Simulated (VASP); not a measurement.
# Structure of NiGe

NiGe, orthorhombic, space group Pnma (No. 62); a = 5.497 Å, b = 3.453 Å and c = 5.915 Å. This is the relaxed structure, by RPBE in VASP.

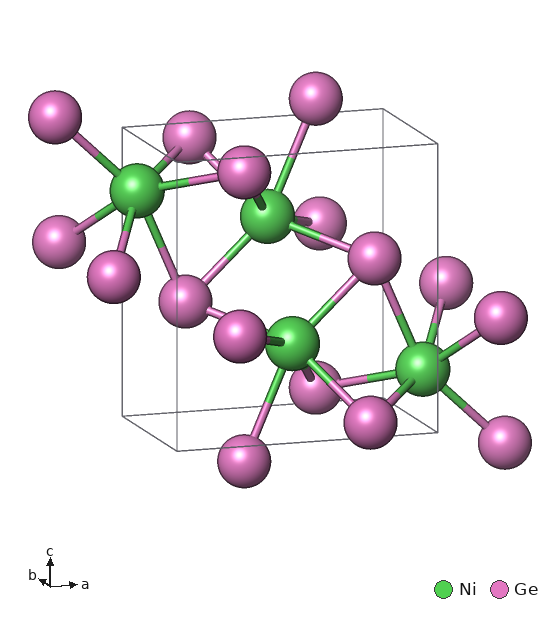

Thin lines mark the conventional cell. Atoms beyond the cell are drawn where they complete the neighbours of those inside.

Each Ni has six Ge neighbours, 2.37–2.55 Å away. Each Ge is bound to six Ni. The bonds link all atoms into one three-dimensional net.

With 4 formula units in a cell of 112.3 Å³ the density is 7.77 g/cm³.

The run (VASP, cell relaxation, RPBE, spin-polarised, NiGe, 8 atoms, k-mesh 4×7×4, cutoff 410 eV) took 9.4 min on 4 MPI ranks of Intel Xeon 6975P-C (Granite Rapids), shared host.
